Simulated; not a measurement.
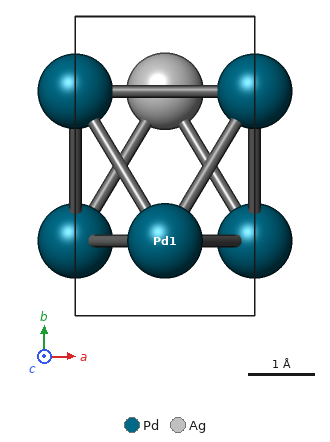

The structure as given in the input (ball-and-stick view of the cell of the calculation, along the c axis; atoms are numbered from 1 in the order of the input). Near neighbours in the crystal (not all of them lie inside the picture): Pd has 2 Ag at 2.80 Å and 10 Pd at 2.76 to 2.80 Å; Pd has 4 Ag at 2.76 to 2.80 Å and 8 Pd at 2.76 to 2.80 Å; Ag has 2 Ag at 2.76 Å and 10 Pd at 2.76 to 2.80 Å.

Run report: AgPd₃, geometry relaxation (part 1 of 2)

- system: AgPd₃ (Pmm2, 4 atoms in the cell)
- method: DFT PBEsol, scalar-relativistic, plane waves, PAW, no spin polarisation

The structure derives from a Materials Project entry. It belongs to a series of runs on one base structure; here: 3 of 4 Ag sites taken by Pd, cell and atoms relaxed. Figures and captions count atoms from 1; the log counts them from 0 in places.

## Output
```
Engine: dft, aarch64-unknown-linux-gnu
Pseudopotentials: kind: paw
Pseudopotential: Pd, paw, valence charge 18, recommended cutoff 420 eV (normal), Pd.paw
Pseudopotential: Ag, paw, valence charge 19, recommended cutoff 420 eV (normal), Ag.paw
Functional definition: PBEsol
  exchange = pbesol_x
  correlation = pbesol_c
Crystal: 4 atoms, lattice volume = 60.486 Å³
Basis set: ecut = 420 eV, 1165 PW (Γ), exchange–correlation on 40×64×64 points (8 copies of the dense FFT grid, shifted against one another)
Bands: 44, of which v1, the nominal top of the filled ones, is band 37 counted from 1 (36 counted from 0)
Symmetry: 4 space group operations
Space group: Pmm2 (ITA 25), of the structure as read, at distance tolerance 3.9e-5 Å
k-points: 324 of 1600 (time reversal used)
Non-local potential: Pd, projectors of the file, l = 0: 2, l = 1: 2, l = 2: 2, l = 3: 1
Non-local potential: Ag, projectors of the file, l = 0: 3, l = 1: 2, l = 2: 2, l = 3: 1
PAW form: soft (Blöchl's): semilocal exchange-correlation on the pseudo side does not see the compensation charge
PAW frozen core: Pd, regenerated for the run's functional, and the local potential with it (the file was generated under x = pbe(κ = 0.804, μ = 0.2195149727645171), c = pbe(β = 0.06672455060314922))
PAW frozen core: Ag, regenerated for the run's functional, and the local potential with it (the file was generated under x = pbe(κ = 0.804, μ = 0.2195149727645171), c = pbe(β = 0.06672455060314922))
PAW one-centre angular grid: Pd, 590 points (default); XC on 64 Gauss nodes
PAW one-centre angular grid: Ag, 590 points (default); XC on 64 Gauss nodes
Initial density: superposition of atomic densities (neutral atoms: chi_scale 0, normalization atom), corrected by the library's trained network
Initial wavefunctions: pseudopotential atomic-orbital guess
Functional: x = pbesol(κ = 0.804, μ = 0.12345679012345678), c = pbesol(β = 0.046)
SCF iter   1: F=—  HF=-28242.187916 eV  |F-HF|=—  |Δ(HF+E_count)|=         —  Δρ=1.32e-2  dr2=8.53e-2  ethr=1.77e-3  ⟨swp⟩=5.5  Hψ=50675  notcnv=0  defer=171
preconditioner: auto → Kerker (q_TF=auto, 2.815 Å⁻¹)  [metal: Δε(μ)=0.003 eV  Ē_g=9.379 eV  σ=0.100 eV  W_gap=0.02  n_scr=22 (ndim 8)  ℏωp=30.6 eV  f_vac=0.000  D(μ)=5.75/eV (n_scr^D=70)]
SCF iter   2: F=—  HF=-28242.173436 eV  |F-HF|=—  |Δ(HF+E_count)|=   1.45e-2  Δρ=5.13e-3  dr2=1.64e-2  ethr=1.17e-4  ⟨swp⟩=1.3  Hψ=18422  notcnv=0  defer=198
SCF iter   3: F=—  HF=-28242.170039 eV  |F-HF|=—  |Δ(HF+E_count)|=   3.40e-3  Δρ=1.05e-3  dr2=1.35e-3  ethr=2.25e-5  ⟨swp⟩=2.2  Hψ=20033  notcnv=0  defer=198
SCF iter   4: F=—  HF=-28242.169794 eV  |F-HF|=—  |Δ(HF+E_count)|=   2.45e-4  Δρ=3.12e-4  dr2=1.52e-4  ethr=1.85e-6  ⟨swp⟩=1.4  Hψ=15339  notcnv=0  defer=198
SCF iter   5: F=—  HF=-28242.169756 eV  |F-HF|=—  |Δ(HF+E_count)|=   3.79e-5  Δρ=1.03e-4  dr2=1.14e-5  ethr=2.08e-7  ⟨swp⟩=2.4  Hψ=19595  notcnv=0  defer=198
SCF iter   6: F=—  HF=-28242.169826 eV  |F-HF|=—  |Δ(HF+E_count)|=   7.02e-5  Δρ=3.24e-5  dr2=7.16e-7  ethr=1.56e-8  ⟨swp⟩=2.0  Hψ=21383  notcnv=0  defer=198
SCF iter   7: F=-28242.169826 eV  HF=-28242.169826 eV  |F-HF|=1.82e-8  |Δ(HF+E_count)|=   1.02e-7  Δρ=1.04e-5  dr2=4.83e-8  ethr=1.37e-10  ⟨swp⟩=8.4  Hψ=56048  notcnv=0
SCF 1 converged in 7 iterations: F = -28242.169826 eV  dr2 = 4.83e-8
  greatest PAW one-centre occupation: 1.001 electrons in one spin orbital (limit 2), on the Ag atom at site 2 (counted from 0), in its partial waves of l = 0
relax step   1: F+E_penalty+E_count = -28242.16982604 eV  Δ(F+E_penalty+E_count) = +0.000e0 eV  max|allowed force component| = 1.860e-1 eV/Å  Δτ_max = 0.0000 Å  P = -0.600 GPa  Ω = 60.486 Å³  (7 SCF iters, dr2 threshold 1.00e-7 eV, accepted)
Crystal: 4 atoms, lattice volume = 60.090 Å³
Basis set: ecut = 420 eV, 1167 PW (Γ), exchange–correlation on 40×64×64 points (8 copies of the dense FFT grid, shifted against one another)
Initial density: handed on by an earlier stage of this run
Initial wavefunctions: those handed on with the density
iter 1 solved again at ethr=8.98e-6 eV; its pass at ethr=3.10e-3 eV (dr2=6.55e-3 eV) is discarded
SCF iter   1: F=—  HF=-28242.176941 eV  |F-HF|=—  |Δ(HF+E_count)|=         —  Δρ=3.36e-3  dr2=6.58e-3  ethr=8.98e-6  ⟨swp⟩=1.9  Hψ=64900  notcnv=0
preconditioner: auto → Kerker (q_TF=auto, 2.818 Å⁻¹)  [metal: Δε(μ)=0.007 eV  Ē_g=9.463 eV  σ=0.100 eV  W_gap=0.04  n_scr=22 (ndim 8)  ℏωp=30.7 eV  f_vac=0.000  D(μ)=6.01/eV (n_scr^D=74)]
SCF iter   2: F=—  HF=-28242.175930 eV  |F-HF|=—  |Δ(HF+E_count)|=   1.01e-3  Δρ=1.70e-3  dr2=2.08e-3  ethr=8.98e-6  ⟨swp⟩=1.0  Hψ=14256  notcnv=0
SCF iter   3: F=—  HF=-28242.175458 eV  |F-HF|=—  |Δ(HF+E_count)|=   4.72e-4  Δρ=2.54e-4  dr2=7.24e-5  ethr=2.85e-6  ⟨swp⟩=2.0  Hψ=19092  notcnv=0
SCF iter   4: F=—  HF=-28242.175509 eV  |F-HF|=—  |Δ(HF+E_count)|=   5.12e-5  Δρ=8.53e-5  dr2=7.12e-6  ethr=9.92e-8  ⟨swp⟩=2.4  Hψ=19357  notcnv=0
SCF iter   5: F=—  HF=-28242.175508 eV  |F-HF|=—  |Δ(HF+E_count)|=   1.59e-6  Δρ=3.49e-5  dr2=1.43e-6  ethr=9.75e-9  ⟨swp⟩=1.5  Hψ=17480  notcnv=0
SCF iter   6: F=-28242.175507 eV  HF=-28242.175507 eV  |F-HF|=1.45e-7  |Δ(HF+E_count)|=   2.39e-7  Δρ=1.09e-5  dr2=1.79e-7  ethr=5.48e-10  ⟨swp⟩=4.7  Hψ=47198  notcnv=0
SCF 2 converged in 6 iterations: F = -28242.175507 eV  dr2 = 1.79e-7
relax step   2: F+E_penalty+E_count = -28242.17550733 eV  Δ(F+E_penalty+E_count) = -5.681e-3 eV  max|allowed force component| = 5.257e-2 eV/Å  Δτ_max = 0.0206 Å  P = +0.599 GPa  Ω = 60.090 Å³  energy of the carried Pulay correction = +1.143e-4 eV  (6 SCF iters, dr2 threshold 4.00e-7 eV, accepted)
Crystal: 4 atoms, lattice volume = 60.365 Å³
Basis set: ecut = 420 eV, 1171 PW (Γ), exchange–correlation on 40×64×64 points (8 copies of the dense FFT grid, shifted against one another)
iter 1 solved again at ethr=1.38e-6 eV; its pass at ethr=3.10e-3 eV (dr2=1.01e-3 eV) is discarded
SCF iter   1: F=—  HF=-28242.176365 eV  |F-HF|=—  |Δ(HF+E_count)|=         —  Δρ=1.20e-3  dr2=1.03e-3  ethr=1.38e-6  ⟨swp⟩=2.1  Hψ=58114  notcnv=0
preconditioner: auto → Kerker (q_TF=auto, 2.816 Å⁻¹)  [metal: Δε(μ)=0.004 eV  Ē_g=9.424 eV  σ=0.100 eV  W_gap=0.02  n_scr=22 (ndim 8)  ℏωp=30.6 eV  f_vac=0.000  D(μ)=6.01/eV (n_scr^D=74)]
SCF iter   2: F=—  HF=-28242.176222 eV  |F-HF|=—  |Δ(HF+E_count)|=   1.43e-4  Δρ=6.28e-4  dr2=3.21e-4  ethr=1.38e-6  ⟨swp⟩=1.0  Hψ=14256  notcnv=0
SCF iter   3: F=—  HF=-28242.176192 eV  |F-HF|=—  |Δ(HF+E_count)|=   3.03e-5  Δρ=1.27e-4  dr2=2.27e-5  ethr=4.40e-7  ⟨swp⟩=2.4  Hψ=20438  notcnv=0
SCF iter   4: F=—  HF=-28242.176188 eV  |F-HF|=—  |Δ(HF+E_count)|=   3.49e-6  Δρ=4.03e-5  dr2=1.70e-6  ethr=3.11e-8  ⟨swp⟩=2.0  Hψ=19871  notcnv=0
iter 5 did not close the SCF: its close was put off for the readings that it lacked (scf_convergence_deferred on its scf_iter line)
SCF iter   5: F=-28242.176187 eV  HF=-28242.176188 eV  |F-HF|=1.94e-7  |Δ(HF+E_count)|=   3.92e-7  Δρ=1.40e-5  dr2=2.41e-7  ethr=2.33e-9  ⟨swp⟩=2.3  Hψ=23162  notcnv=0
SCF iter   6: F=-28242.176188 eV  HF=-28242.176188 eV  |F-HF|=1.59e-8  |Δ(HF+E_count)|=   4.59e-8  Δρ=4.21e-6  dr2=1.95e-8  ethr=3.30e-10  ⟨swp⟩=2.0  Hψ=42060  notcnv=0
SCF 3 converged in 6 iterations: F = -28242.176188 eV  dr2 = 1.95e-8
relax step   3: F+E_penalty+E_count = -28242.17618761 eV  Δ(F+E_penalty+E_count) = -6.803e-4 eV  max|allowed force component| = 2.616e-2 eV/Å  Δτ_max = 0.0055 Å  P = -0.223 GPa  Ω = 60.365 Å³  energy of the carried Pulay correction = +3.486e-5 eV  (6 SCF iters, dr2 threshold 4.00e-7 eV, accepted)
Crystal: 4 atoms, lattice volume = 60.306 Å³
iter 1 solved again at ethr=3.81e-7 eV; its pass at ethr=3.10e-3 eV (dr2=2.78e-4 eV) is discarded
SCF iter   1: F=—  HF=-28242.176463 eV  |F-HF|=—  |Δ(HF+E_count)|=         —  Δρ=7.07e-4  dr2=2.88e-4  ethr=3.81e-7  ⟨swp⟩=2.5  Hψ=55368  notcnv=0
preconditioner: auto → Kerker (q_TF=auto, 2.817 Å⁻¹)  [metal: Δε(μ)=0.002 eV  Ē_g=9.433 eV  σ=0.100 eV  W_gap=0.01  n_scr=22 (ndim 8)  ℏωp=30.6 eV  f_vac=0.000  D(μ)=5.97/eV (n_scr^D=74)]
SCF iter   2: F=—  HF=-28242.176411 eV  |F-HF|=—  |Δ(HF+E_count)|=   5.22e-5  Δρ=3.88e-4  dr2=9.15e-5  ethr=3.81e-7  ⟨swp⟩=1.0  Hψ=14256  notcnv=0
SCF iter   3: F=—  HF=-28242.176407 eV  |F-HF|=—  |Δ(HF+E_count)|=   4.15e-6  Δρ=5.93e-5  dr2=3.08e-6  ethr=1.25e-7  ⟨swp⟩=2.0  Hψ=20155  notcnv=0
iter 4 did not close the SCF: its close was put off for the readings that it lacked (scf_convergence_deferred on its scf_iter line)
SCF iter   4: F=-28242.176407 eV  HF=-28242.176407 eV  |F-HF|=7.24e-8  |Δ(HF+E_count)|=   3.73e-7  Δρ=1.87e-5  dr2=1.42e-7  ethr=4.22e-9  ⟨swp⟩=2.5  Hψ=19573  notcnv=0
iter 5 did not close the SCF: its close was put off for the readings that it lacked (scf_convergence_deferred on its scf_iter line)
SCF iter   5: F=-28242.176407 eV  HF=-28242.176407 eV  |F-HF|=3.65e-8  |Δ(HF+E_count)|=   2.83e-8  Δρ=6.11e-6  dr2=4.37e-8  ethr=1.95e-10  ⟨swp⟩=2.1  Hψ=23417  notcnv=0
SCF iter   6: F=-28242.176407 eV  HF=-28242.176407 eV  |F-HF|=4.40e-9  |Δ(HF+E_count)|=   3.92e-9  Δρ=2.01e-6  dr2=5.00e-9  ethr=5.99e-11  ⟨swp⟩=2.0  Hψ=36296  notcnv=0
SCF 4 converged in 6 iterations: F = -28242.176407 eV  dr2 = 5.00e-9
relax step   4: F+E_penalty+E_count = -28242.17640664 eV  Δ(F+E_penalty+E_count) = -2.190e-4 eV  max|allowed force component| = 1.076e-2 eV/Å  Δτ_max = 0.0042 Å  P = -0.058 GPa  Ω = 60.306 Å³  energy of the carried Pulay correction = +5.187e-5 eV  (6 SCF iters, dr2 threshold 1.80e-7 eV, accepted)
Basis set: ecut = 420 eV, 1171 PW (Γ), exchange–correlation on 40×64×72 points (8 copies of the dense FFT grid, shifted against one another)
Initial wavefunctions: pseudopotential atomic-orbital guess (no wavefunctions were taken with the density)
iter 1 solved again at ethr=6.90e-9 eV; its pass at ethr=3.10e-3 eV (dr2=5.04e-6 eV) is discarded
SCF iter   1: F=—  HF=-28242.176301 eV  |F-HF|=—  |Δ(HF+E_count)|=         —  Δρ=1.05e-4  dr2=1.84e-7  ethr=6.90e-9  ⟨swp⟩=3.8  Hψ=89142  notcnv=0
preconditioner: auto → Kerker (q_TF=auto, 2.817 Å⁻¹)  [metal: Δε(μ)=0.004 eV  Ē_g=9.434 eV  σ=0.100 eV  W_gap=0.02  n_scr=22 (ndim 8)  ℏωp=30.6 eV  f_vac=0.000  D(μ)=5.99/eV (n_scr^D=74)]
SCF iter   2: F=—  HF=-28242.176334 eV  |F-HF|=—  |Δ(HF+E_count)|=   3.34e-5  Δρ=5.31e-5  dr2=4.53e-8  ethr=2.52e-10  ⟨swp⟩=1.2  Hψ=15470  notcnv=0
SCF iter   3: F=—  HF=-28242.176335 eV  |F-HF|=—  |Δ(HF+E_count)|=   1.11e-6  Δρ=3.08e-6  dr2=7.82e-10  ethr=6.21e-11  ⟨swp⟩=1.0  Hψ=14256  notcnv=0
iter 4 did not close the SCF: its close was put off for the readings that it lacked (scf_convergence_deferred on its scf_iter line)
SCF iter   4: F=-28242.176335 eV  HF=-28242.176335 eV  |F-HF|=1.42e-10  |Δ(HF+E_count)|=   3.25e-9  Δρ=3.47e-7  dr2=1.78e-10  ethr=1.07e-12  ⟨swp⟩=2.3  Hψ=23862  notcnv=0
iter 5 did not close the SCF: its close was put off for the readings that it lacked (scf_convergence_deferred on its scf_iter line)
SCF iter   5: F=-28242.176335 eV  HF=-28242.176335 eV  |F-HF|=1.46e-11  |Δ(HF+E_count)|=  2.18e-11  Δρ=1.38e-7  dr2=2.77e-11  ethr=1.00e-12  ⟨swp⟩=1.0  Hψ=14256  notcnv=0
iter 6 did not close the SCF: its close was put off for the readings that it lacked (scf_convergence_deferred on its scf_iter line)
SCF iter   6: F=-28242.176335 eV  HF=-28242.176335 eV  |F-HF|=7.28e-12  |Δ(HF+E_count)|=    0.00e0  Δρ=4.48e-8  dr2=1.74e-12  ethr=1.00e-12  ⟨swp⟩=1.0  Hψ=14256  notcnv=0
iter 7 did not close the SCF: its close was put off for the readings that it lacked (scf_convergence_deferred on its scf_iter line)
SCF iter   7: F=-28242.176335 eV  HF=-28242.176335 eV  |F-HF|=3.64e-12  |Δ(HF+E_count)|=  3.64e-12  Δρ=1.32e-8  dr2=5.63e-14  ethr=1.00e-12  ⟨swp⟩=1.0  Hψ=14256  notcnv=0
SCF iter   8: F=-28242.176335 eV  HF=-28242.176335 eV  |F-HF|=3.64e-12  |Δ(HF+E_count)|=  3.64e-12  Δρ=1.97e-9  dr2=1.92e-15  ethr=1.00e-12  ⟨swp⟩=1.0  Hψ=29858  notcnv=0
SCF 5 converged in 8 iterations: F = -28242.176335 eV  dr2 = 1.92e-15
relax step   5: F+E_penalty+E_count = -28242.17633534 eV  Δ(F+E_penalty+E_count) = +7.130e-5 eV  max|allowed force component| = 1.077e-2 eV/Å  Δτ_max = 0.0000 Å  P = -0.056 GPa  Ω = 60.306 Å³  stress off target by 7.38e-2 GPa  SCF on the basis re-selected at this cell (its energy is not comparable with the rows above)  (8 SCF iters)
```

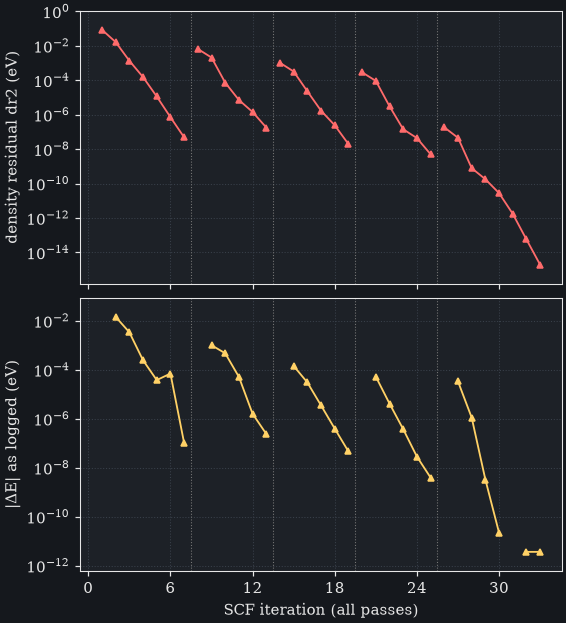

Convergence of the self-consistent field: density residual dr2 and size of the energy change against the SCF iteration. The dotted lines part the SCF passes of the relaxation: geometry steps, rejected trials and re-solves on a re-selected basis. The 5 passes take 6 to 8 iterations each, 33 in all.

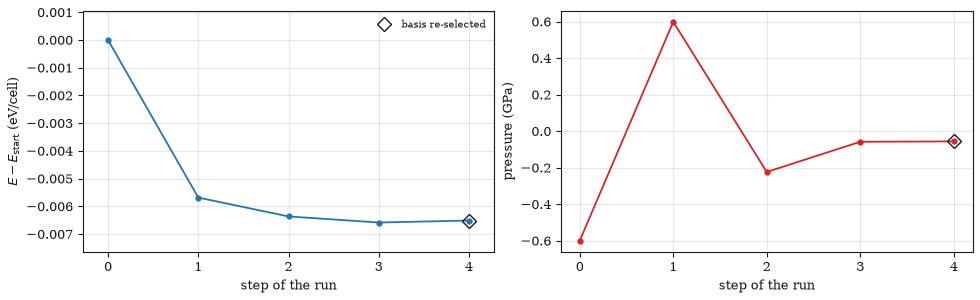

Progress of the relaxation, step by step (the first geometry is step 0 here and step 1 in the log).

Timing: the PBEsol cell relaxation behind this (4 atoms in its input) took 5.9 min (wall time) on one thread of Arm Neoverse V2, with a peak memory of 0.8 GiB. The command was `dft run input.yaml --threads 1 --pin off --max-ram 2560MiB --backend cpu --events-out ev --progress --plain --runs-dir out`. The host was shared with other jobs. The program was a development build.
